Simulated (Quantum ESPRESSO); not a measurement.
# Infrared lines of CaC₂

CaC₂ (space group R3̄m, No. 166); a = 3.820 Å and c = 11.686 Å. Zone-centre modes computed with PBEsol in Quantum ESPRESSO (a plane-wave cutoff of 1007 eV and 6 × 6 × 6 k-points), at the computed lattice constants. Each line is drawn with a width of 10 cm⁻¹, chosen for the plot; the lines are those of transverse modes, and the longitudinal ones of polar modes lie higher.

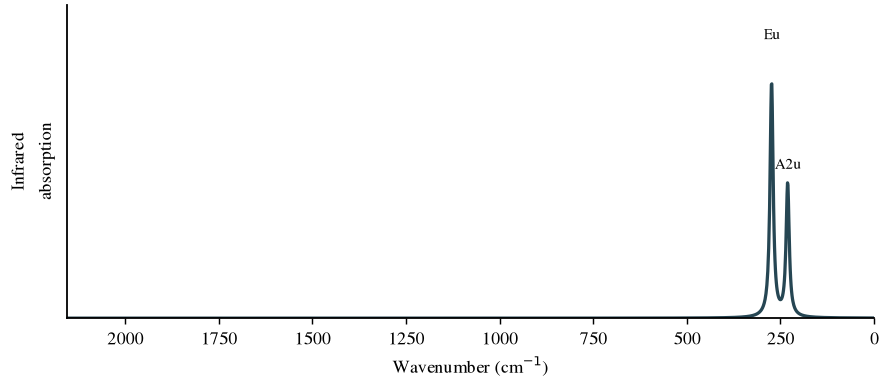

The primitive cell has three atoms, so there are 6 optical modes at the zone centre; they fall on four frequencies. The strongest infrared line is the Eu one at 273.7 cm⁻¹.

Whether CaC₂ takes this structure at room conditions isn't tested here.

Wall times in the study that this comes from, which may hold more runs than are used here (PBEsol, CaC2, 3 atoms, k-mesh 6×6×6, cutoff 74 Ry), on shared hosts:

| program | run | hardware | wall time |
| --- | --- | --- | --- |
| Quantum ESPRESSO's pw.x | SCF | 4 MPI ranks of Intel Xeon 6975P-C (Granite Rapids) | 8.1 s |
| Quantum ESPRESSO's ph.x | phonons by linear response | 4 MPI ranks of Intel Xeon 6975P-C (Granite Rapids) | 2.6 min |
| Quantum ESPRESSO's dynmat.x | zone-centre modes, IR and Raman | 1 thread of Intel Xeon 6975P-C (Granite Rapids) | 0.72 s |

Each time is that of one step. Some steps read the files of earlier runs, which need not all be listed here.

[This study's Quantum ESPRESSO runs used version 7.5.]
